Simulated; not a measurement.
# Angle-resolved view of bilayer T-PtS2, part 3 of 4

Wanted: the bands by layer, the work function or ionisation potential, and valence spectra of bilayer T-PtS2. Spin–orbit coupling is left out of the bands unless a step names it.

DFT, PBEsol, plane-wave PAW, default files, scalar-relativistic.

So far, gap on the k-mesh (eV): step 2 (relaxation) 0.958; step 3 (bands by layer) 0.653.

### 4. Field of 0.05 V/Å

A field of 0.05 V/Å is put across the sheets, as a gate would, with the atoms held; the dipole correction keeps the images out.

input.yaml

```yaml
crystal:
  lattice:
    - [3.5432000002, 0.0, 0.0]
    - [-1.7716000001, 3.0685012108, 0.0]
    - [0.0, 0.0, 22.3264152]
  atoms:
    - { symbol: S, position: [0.3333333333, 0.6666666667, 0.6536181577] }
    - { symbol: Pt, position: [0.0, 0.0, 0.5988267342] }
    - { symbol: S, position: [0.6666666667, 0.3333333333, 0.5456447219] }
    - { symbol: S, position: [0.3333333333, 0.6666666667, 0.4543552781] }
    - { symbol: Pt, position: [0.0, 0.0, 0.4011732658] }
    - { symbol: S, position: [0.6666666667, 0.3333333333, 0.3463818423] }
kpoints:
  mp_grid: { grid: [12, 12, 1] }
  band_path:
    path:
      - [0.3333333333333, 0.3333333333333, 0.0]
      - [0.0, 0.0, 0.0]
      - [0.5, 0.0, 0.0]
      - [0.3333333333333, 0.3333333333333, 0.0]
    npoints: 16
scf:
  occupations: { method: fermi_dirac, width: 0.02 }
  n_extra_bands: 8
hamiltonian:
  xc: pbesol
  pseudopotentials: { kind: paw }
output:
  forces: true
  write_potential: true
  volumetric_format: []
  fatbands: true
efield:
  axis: 3
  dipole_correction: true
  amplitude: 0.05
```

On the command line:

```bash
dft run input.yaml --threads 4 --pin off --max-ram 11264MiB --backend cpu --events-out ev --progress --plain --runs-dir out
```

Numbers of over 12 decimals in the logs are rounded to 6 here.

Output:

```text
[...]
Crystal: 6 atoms, lattice volume = 242.740 Å³
Basis set: ecut = 420 eV, 4689 PW (Γ), exchange–correlation on 48×48×300 points (8 copies of the dense FFT grid, shifted against one another)
Bands: 38, of which v1, the nominal top of the filled ones, is band 30 counted from 1 (29 counted from 0)
Symmetry: 6 space group operations
k-points: 19 of 144 (time reversal used)
[...]
SCF iter   1: F=—  HF=-28312.264127 eV  |F-HF|=—  |Δ(HF+E_count)|=         —  Δρ=6.93e-2  dr2=1.32e1  ethr=3.10e-3  p=0.027 e·Å  D=1.99e-2 V/Å  ΔV_dip=-0.44 eV  dr2_dipole=5.73e-5  V_vac-E_F(+/−)=4.92/4.39 eV  ⟨swp⟩=10.5  Hψ=3989  notcnv=0
efield: sawtooth ramp at fractional position 0.9500 (placed from the atoms, in the widest stretch of the axis that holds none; the zero of the levels goes with the place), width 0.1000; the density the first Hamiltonian is built on has a dipole p = 0.027 e·Å; the dipole correction subtracts the counter field D = 1.99e-2 V/Å, which shifts the + side's vacuum level by -0.44 eV against the − side's; the planar-averaged density in the ramp window peaks in size at 1.3e-6 e/Å³
[...]
SCF iter   2: F=—  HF=-28310.165579 eV  |F-HF|=—  |Δ(HF+E_count)|=    2.10e0  Δρ=2.78e-2  dr2=2.57e0  ethr=3.10e-3  p=0.025 e·Å  D=1.86e-2 V/Å  ΔV_dip=-0.42 eV  dr2_dipole=2.89e-4  V_vac-E_F(+/−)=5.74/5.18 eV  ⟨swp⟩=3.8  Hψ=1820  notcnv=0  defer=76
[...]
SCF iter  11: F=-28309.658806 eV  HF=-28309.658806 eV  |F-HF|=3.23e-8  |Δ(HF+E_count)|=   2.89e-7  Δρ=3.83e-6  dr2=3.62e-8  ethr=1.67e-10  p=0.026 e·Å  D=1.93e-2 V/Å  ΔV_dip=-0.43 eV  dr2_dipole=2.07e-10  V_vac-E_F(+/−)=5.29/4.75 eV  ⟨swp⟩=19.7  Hψ=6807  notcnv=0
SCF 1 converged in 11 iterations: F = -28309.658806 eV  dr2 = 3.62e-8
[...]
efield: sawtooth ramp at fractional position 0.9500 (kept from the solve that this one continues, or follows in the run), width 0.1000; the density the first Hamiltonian is built on has a dipole p = 0.026 e·Å; the dipole correction subtracts the counter field D = 1.93e-2 V/Å, which shifts the + side's vacuum level by -0.43 eV against the − side's; the planar-averaged density in the ramp window peaks in size at 1.1e-6 e/Å³
WARN: The input density's exchange-correlation potential varies sharply where the density is thin. Do not read a vacuum level from v_tot or v_xc, or from such a field of the output density. On a cell that repeats whose density bears no net charge and no dipole along the vacuum's axis use v_es (v_loc + v_h of the components); under efield.dipole_correction with no amplitude use v_es + v_field, which holds any external [...]
SCF converged after 11 iterations
Free energy (F): -28309.658806 eV
[...]
Internal energy: -28309.658806 eV  (E = F + TS)
E sigma→0 (E₀):  -28309.658806 eV
Fermi energy:    2.396566 eV
Dipole field:    D = 0.019345 V/Å  (p = 0.025951 e·Å, saw-weighted, corrected)
Work function:   not extracted (applied field tilts the vacuum); planar V_es + V_field profile in the machine report
Levels:          The Fermi level and band energies are counted from a zero that moves with the ramp; work functions are not
[...]
--- Forces (eV/Å), atoms counted from 1 ---
  atom   1  S     -0.00000000    -0.00000000     0.06536762
  atom   2  Pt     0.00000000     0.00000000     0.13658102
  atom   3  S      0.00000000     0.00000000     0.07240763
  atom   4  S     -0.00000000    -0.00000000    -0.06822087
  atom   5  Pt    -0.00000000    -0.00000000    -0.13973797
  atom   6  S      0.00000000     0.00000000    -0.06636499
  max |Σ_I F_I| component: 3.25e-5 eV/Å
--- Band table (eV; the first three rows and the last of 19) ---
  k-point 0: bands = [... 26 lower, 0.3555, 0.7830, 0.7830, 1.8855, 3.8403, 3.8403, 4.6251, 4.6251, ... 4 higher]
  k-point 1: bands = [... 26 lower, 0.5902, 0.8252, 0.8899, 2.0780, 3.5024, 3.6932, 4.1832, 4.5413, ... 4 higher]
  k-point 2: bands = [... 26 lower, 0.6475, 0.8637, 0.9499, 1.7380, 3.3030, 3.4379, 3.5150, 4.3598, ... 4 higher]
  k-point 18: bands = [... 26 lower, -0.0450, -0.0435, 0.4185, 0.4275, 2.8384, 2.8480, 4.0753, 4.0788, ... 4 higher]
```

Elapsed: 20 s, on 4 threads of Arm Neoverse V1, shared host; peak memory 0.62 GiB; 77 s of CPU time.

Numbers from this step:

```
free energy                         : -28309.6588 eV
symmetry operations                 : 6
gap on the path                     : 0.5512 eV
least direct gap on the path        : 1.029 eV
valence top on path                 : 0.0097 eV
dipole of the cell along the normal : 0.026 e*A
```

Electronic bands along the path, in eV, zero at the valence-band maximum; v1 is the highest filled band, c1 the lowest empty one:

| point | v4 | v3 | v2 | v1 | c1 | c2 | c3 | c4 |
| --- | --- | --- | --- | --- | --- | --- | --- | --- |
| K | -2.12 | -2.12 | -1.66 | -1.65 | 0.76 | 0.77 | 2.00 | 2.00 |
| Γ | -1.72 | -1.29 | -1.29 | -0.19 | 1.76 | 1.76 | 2.55 | 2.55 |
| M | -2.99 | -2.84 | -2.69 | -1.66 | 1.44 | 1.48 | 2.10 | 2.48 |
| K | -2.12 | -2.12 | -1.66 | -1.65 | 0.76 | 0.77 | 2.00 | 2.00 |

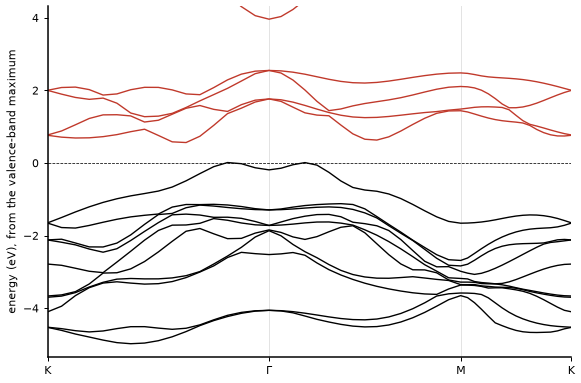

Electronic bands along the path; lines of filled and empty bands in two colours.

The two runs compared:

| quantity | this run | base run | difference |
| --- | --- | --- | --- |
| gap on the path (eV) | 0.5512 | 0.538 | 0.0132 |
| gap on the k-mesh (eV) | 0.65245 | 0.65250 | -4.6e-5 |

The path shows an indirect gap of 0.55 eV (valence top between K and Γ, conduction bottom between K and Γ). The least direct gap is 1.03 eV.

### 5. Field of 0.1 V/Å

A field of 0.1 V/Å is put across the sheets, as a gate would, with the atoms held; the dipole correction keeps the images out.

input.yaml, as its differences from that of step 4:

```diff
@@ -35,2 +35,2 @@
   dipole_correction: true
-  amplitude: 0.05
+  amplitude: 0.1
```

Output:

```text
[...]
Crystal: 6 atoms, lattice volume = 242.740 Å³
Basis set: ecut = 420 eV, 4689 PW (Γ), exchange–correlation on 48×48×300 points (8 copies of the dense FFT grid, shifted against one another)
Bands: 38, of which v1, the nominal top of the filled ones, is band 30 counted from 1 (29 counted from 0)
Symmetry: 6 space group operations
k-points: 19 of 144 (time reversal used)
[...]
SCF iter   1: F=—  HF=-28312.266074 eV  |F-HF|=—  |Δ(HF+E_count)|=         —  Δρ=6.93e-2  dr2=1.32e1  ethr=3.10e-3  p=0.053 e·Å  D=3.98e-2 V/Å  ΔV_dip=-0.89 eV  dr2_dipole=2.27e-4  V_vac-E_F(+/−)=5.16/4.11 eV  ⟨swp⟩=10.4  Hψ=3993  notcnv=0
[...]
SCF iter  11: F=-28309.660750 eV  HF=-28309.660750 eV  |F-HF|=1.82e-10  |Δ(HF+E_count)|=   4.68e-8  Δρ=3.95e-6  dr2=6.30e-8  ethr=1.67e-10  p=0.052 e·Å  D=3.87e-2 V/Å  ΔV_dip=-0.86 eV  dr2_dipole=4.52e-11  V_vac-E_F(+/−)=5.55/4.47 eV  ⟨swp⟩=19.8  Hψ=6903  notcnv=0
SCF 1 converged in 11 iterations: F = -28309.660750 eV  dr2 = 6.30e-8
[...]
WARN: The output density's exchange-correlation potential varies sharply where the density is thin. Do not read a vacuum level from v_tot or v_xc, or from such a field of the output density. On a cell that repeats whose density bears no net charge and no dipole along the vacuum's axis use v_es (v_loc + v_h of the components); under efield.dipole_correction with no amplitude use v_es + v_field, which holds any externa [...]
SCF converged after 11 iterations
Free energy (F): -28309.660750 eV
[...]
Internal energy: -28309.660750 eV  (E = F + TS)
E sigma→0 (E₀):  -28309.660750 eV
Fermi energy:    2.396214 eV
Dipole field:    D = 0.038653 V/Å  (p = 0.051851 e·Å, saw-weighted, corrected)
Work function:   not extracted (applied field tilts the vacuum); planar V_es + V_field profile in the machine report
[...]
--- Forces (eV/Å), atoms counted from 1 ---
  atom   1  S     -0.00000000    -0.00000000     0.06507309
  atom   2  Pt     0.00000000     0.00000000     0.13498958
  atom   3  S      0.00000000     0.00000000     0.07447042
  atom   4  S     -0.00000000    -0.00000000    -0.06600070
  atom   5  Pt    -0.00000000    -0.00000000    -0.14140678
  atom   6  S      0.00000000     0.00000000    -0.06711629
  max |Σ_I F_I| component: 9.32e-6 eV/Å
--- Band table (eV; the first three rows and the last of 19) ---
  k-point 0: bands = [... 26 lower, 0.3549, 0.7829, 0.7829, 1.8853, 3.8399, 3.8399, 4.6250, 4.6250, ... 4 higher]
  k-point 1: bands = [... 26 lower, 0.5894, 0.8252, 0.8903, 2.0777, 3.5019, 3.6927, 4.1831, 4.5411, ... 4 higher]
  k-point 2: bands = [... 26 lower, 0.6464, 0.8637, 0.9504, 1.7377, 3.3024, 3.4375, 3.5151, 4.3596, ... 4 higher]
  k-point 18: bands = [... 26 lower, -0.0463, -0.0431, 0.4138, 0.4320, 2.8331, 2.8525, 4.0732, 4.0804, ... 4 higher]
```

It took 20 s on 4 threads; peak memory 0.61 GiB; 77 s of CPU time.

Numbers from this step:

* free energy: -28309.6608 eV
* Fermi energy: 2.396 eV
* gap on the k-mesh: 0.6523 eV
* gap on the path: 0.551 eV
* dipole of the cell along the normal: 0.052 e*A

Electronic bands along the path, in eV, zero at the valence-band maximum; v1 is the highest filled band, c1 the lowest empty one:

| point | v4 | v3 | v2 | v1 | c1 | c2 | c3 | c4 |
| --- | --- | --- | --- | --- | --- | --- | --- | --- |
| K | -2.12 | -2.12 | -1.66 | -1.65 | 0.76 | 0.78 | 2.00 | 2.00 |
| Γ | -1.72 | -1.29 | -1.29 | -0.19 | 1.76 | 1.76 | 2.55 | 2.55 |
| M | -2.99 | -2.84 | -2.69 | -1.66 | 1.44 | 1.48 | 2.11 | 2.48 |
| K | -2.12 | -2.12 | -1.66 | -1.65 | 0.76 | 0.78 | 2.00 | 2.00 |

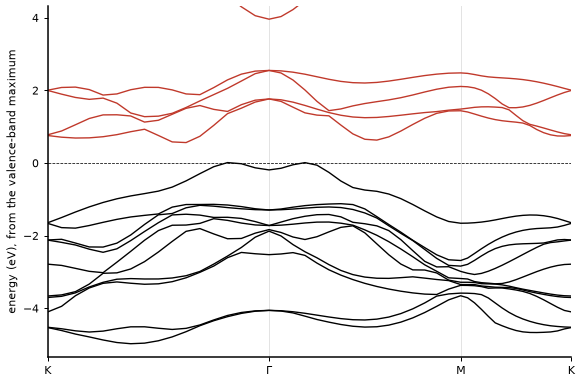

Electronic bands along the path; lines of filled and empty bands in two colours.

Side by side:

| quantity | this run | base run | difference |
| --- | --- | --- | --- |
| gap on the path (eV) | 0.551 | 0.538 | 0.0130 |
| gap on the k-mesh (eV) | 0.65234 | 0.65250 | -1.6e-4 |

The value for the gap on the k-mesh stays at 0.652 eV, as in step 4 (changed since: field along the normal (V/Å) 0.1).

### 6. Field of 0.2 V/Å

A field of 0.2 V/Å is put across the sheets, as a gate would, with the atoms held; the dipole correction keeps the images out.

input.yaml, as its differences from that of step 5:

```diff
@@ -35,2 +35,2 @@
   dipole_correction: true
-  amplitude: 0.1
+  amplitude: 0.2
```

Output:

```text
[...]
Crystal: 6 atoms, lattice volume = 242.740 Å³
Basis set: ecut = 420 eV, 4689 PW (Γ), exchange–correlation on 48×48×300 points (8 copies of the dense FFT grid, shifted against one another)
Bands: 38, of which v1, the nominal top of the filled ones, is band 30 counted from 1 (29 counted from 0)
Symmetry: 6 space group operations
k-points: 19 of 144 (time reversal used)
[...]
SCF iter   1: F=—  HF=-28312.274306 eV  |F-HF|=—  |Δ(HF+E_count)|=         —  Δρ=6.93e-2  dr2=1.32e1  ethr=3.10e-3  p=0.107 e·Å  D=7.96e-2 V/Å  ΔV_dip=-1.78 eV  dr2_dipole=9.29e-4  V_vac-E_F(+/−)=5.66/3.55 eV  ⟨swp⟩=10.6  Hψ=3969  notcnv=0
[...]
SCF iter  11: F=-28309.668529 eV  HF=-28309.668529 eV  |F-HF|=2.97e-8  |Δ(HF+E_count)|=   1.15e-7  Δρ=3.98e-6  dr2=7.61e-8  ethr=1.67e-10  p=0.104 e·Å  D=7.73e-2 V/Å  ΔV_dip=-1.73 eV  dr2_dipole=5.37e-12  V_vac-E_F(+/−)=6.06/3.90 eV  ⟨swp⟩=20.6  Hψ=6928  notcnv=0
SCF 1 converged in 11 iterations: F = -28309.668529 eV  dr2 = 7.61e-8
[...]
SCF converged after 11 iterations
Free energy (F): -28309.668529 eV
[...]
Internal energy: -28309.668529 eV  (E = F + TS)
E sigma→0 (E₀):  -28309.668529 eV
Fermi energy:    2.394895 eV
Dipole field:    D = 0.077319 V/Å  (p = 0.103721 e·Å, saw-weighted, corrected)
Work function:   not extracted (applied field tilts the vacuum); planar V_es + V_field profile in the machine report
[...]
--- Forces (eV/Å), atoms counted from 1 ---
  atom   1  S     -0.00000000    -0.00000000     0.06505946
  atom   2  Pt     0.00000000     0.00000000     0.13194582
  atom   3  S      0.00000000     0.00000000     0.07824095
  atom   4  S     -0.00000000    -0.00000000    -0.06150879
  atom   5  Pt    -0.00000000    -0.00000000    -0.14466300
  atom   6  S      0.00000000     0.00000000    -0.06903022
  max |Σ_I F_I| component: 4.42e-5 eV/Å
--- Band table (eV; the first three rows and the last of 19) ---
  k-point 0: bands = [... 26 lower, 0.3528, 0.7828, 0.7828, 1.8842, 3.8383, 3.8383, 4.6245, 4.6245, ... 4 higher]
  k-point 1: bands = [... 26 lower, 0.5864, 0.8251, 0.8919, 2.0767, 3.5002, 3.6912, 4.1826, 4.5405, ... 4 higher]
  k-point 2: bands = [... 26 lower, 0.6424, 0.8635, 0.9525, 1.7367, 3.2999, 3.4360, 3.5154, 4.3590, ... 4 higher]
  k-point 18: bands = [... 26 lower, -0.0496, -0.0435, 0.4045, 0.4406, 2.8222, 2.8606, 4.0689, 4.0831, ... 4 higher]
```

Wall time 20 s (4 threads); peak memory 0.62 GiB.

Numbers from this step:

| Item | Value |
| --- | --- |
| free energy | -28309.6685 eV |
| Fermi energy | 2.395 eV |
| gap on the k-mesh | 0.6519 eV |
| gap on the path | 0.5504 eV |
| least direct gap on the path | 1.028 eV |
| dipole of the cell along the normal | 0.104 e*A |

The electronic bands at the labelled points (eV, zero at the valence-band maximum; v1 is the highest filled band, c1 the lowest empty one):

| point | v4 | v3 | v2 | v1 | c1 | c2 | c3 | c4 |
| --- | --- | --- | --- | --- | --- | --- | --- | --- |
| K | -2.13 | -2.12 | -1.67 | -1.64 | 0.75 | 0.78 | 1.99 | 2.01 |
| Γ | -1.72 | -1.29 | -1.29 | -0.19 | 1.76 | 1.76 | 2.55 | 2.55 |
| M | -2.98 | -2.84 | -2.68 | -1.66 | 1.44 | 1.48 | 2.11 | 2.48 |
| K | -2.13 | -2.12 | -1.67 | -1.64 | 0.75 | 0.78 | 1.99 | 2.01 |

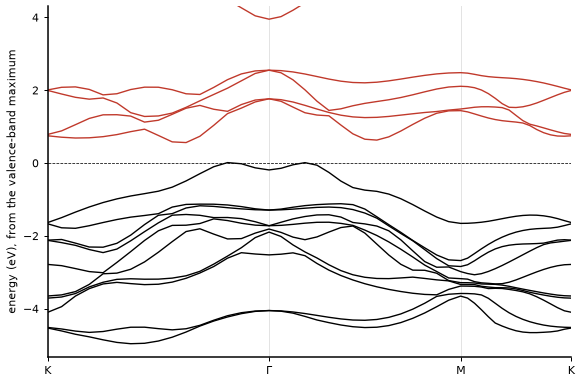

Electronic bands along the path; lines of filled and empty bands in two colours.

The two runs compared:

| quantity | this run | base run | difference |
| --- | --- | --- | --- |
| gap on the path (eV) | 0.5504 | 0.538 | 0.0124 |
| gap on the k-mesh (eV) | 0.65190 | 0.65250 | -6.0e-4 |

The path shows an indirect gap of 0.55 eV (valence top between K and Γ, conduction bottom between K and Γ). The least direct gap is 1.03 eV.

### 7. Field of 0.3 V/Å

A field of 0.3 V/Å is put across the sheets, as a gate would, with the atoms held; the dipole correction keeps the images out.

input.yaml, as its differences from that of step 6:

```diff
@@ -35,2 +35,2 @@
   dipole_correction: true
-  amplitude: 0.2
+  amplitude: 0.3
```

Output:

```text
[...]
Crystal: 6 atoms, lattice volume = 242.740 Å³
Basis set: ecut = 420 eV, 4689 PW (Γ), exchange–correlation on 48×48×300 points (8 copies of the dense FFT grid, shifted against one another)
Bands: 38, of which v1, the nominal top of the filled ones, is band 30 counted from 1 (29 counted from 0)
Symmetry: 6 space group operations
k-points: 19 of 144 (time reversal used)
[...]
SCF iter   1: F=—  HF=-28312.286463 eV  |F-HF|=—  |Δ(HF+E_count)|=         —  Δρ=6.93e-2  dr2=1.32e1  ethr=3.10e-3  p=0.160 e·Å  D=1.19e-1 V/Å  ΔV_dip=-2.67 eV  dr2_dipole=2.04e-3  V_vac-E_F(+/−)=6.15/2.99 eV  ⟨swp⟩=10.5  Hψ=3964  notcnv=0
[...]
SCF iter  11: F=-28309.681496 eV  HF=-28309.681496 eV  |F-HF|=2.27e-8  |Δ(HF+E_count)|=   2.13e-7  Δρ=2.92e-6  dr2=3.33e-8  ethr=1.67e-10  p=0.156 e·Å  D=1.16e-1 V/Å  ΔV_dip=-2.59 eV  dr2_dipole=2.73e-11  V_vac-E_F(+/−)=6.56/3.33 eV  ⟨swp⟩=22.5  Hψ=6688  notcnv=0
SCF 1 converged in 11 iterations: F = -28309.681496 eV  dr2 = 3.33e-8
[...]
SCF converged after 11 iterations
Free energy (F): -28309.681496 eV
[...]
Internal energy: -28309.681496 eV  (E = F + TS)
E sigma→0 (E₀):  -28309.681496 eV
Fermi energy:    2.392640 eV
Dipole field:    D = 0.116001 V/Å  (p = 0.155611 e·Å, saw-weighted, corrected)
Work function:   not extracted (applied field tilts the vacuum); planar V_es + V_field profile in the machine report
[...]
--- Forces (eV/Å), atoms counted from 1 ---
  atom   1  S     -0.00000000    -0.00000000     0.06560021
  atom   2  Pt     0.00000000     0.00000000     0.12891090
  atom   3  S      0.00000000     0.00000000     0.08190213
  atom   4  S     -0.00000000    -0.00000000    -0.05667253
  atom   5  Pt    -0.00000000    -0.00000000    -0.14806439
  atom   6  S      0.00000000     0.00000000    -0.07162531
  max |Σ_I F_I| component: 5.10e-5 eV/Å
--- Band table (eV; the first three rows and the last of 19) ---
  k-point 0: bands = [... 26 lower, 0.3493, 0.7825, 0.7825, 1.8824, 3.8355, 3.8355, 4.6235, 4.6235, ... 4 higher]
  k-point 1: bands = [... 26 lower, 0.5813, 0.8248, 0.8943, 2.0749, 3.4972, 3.6885, 4.1818, 4.5396, ... 4 higher]
  k-point 2: bands = [... 26 lower, 0.6357, 0.8631, 0.9558, 1.7351, 3.2958, 3.4334, 3.5158, 4.3580, ... 4 higher]
  k-point 18: bands = [... 26 lower, -0.0543, -0.0451, 0.3950, 0.4490, 2.8102, 2.8679, 4.0640, 4.0853, ... 4 higher]
```

The job ended after 20 s (4 threads; peak memory 0.62 GiB).

This step gave:

* free energy: -28309.6815 eV
* Fermi energy: 2.393 eV
* gap on the k-mesh: 0.6512 eV
* gap on the path: 0.5493 eV
* least direct gap on the path: 1.027 eV
* dipole of the cell along the normal: 0.156 e*A

[end of part 3 of 4]

[Logs are printed without paths, hosts, clocks, repeated set-up lines and the standing remarks that a program may print on its own settings, such as how far it seeks lower states.]

[Hosts, paths, dates, database ids (printed as entryN), source tags and the programs' standing remarks are cut or masked in the printed files.]

[Maps of the electrostatic potential energy from the program leave out the sawtooth potential of an applied field or a dipole correction, so their vacuum need not be flat; work functions include it.]
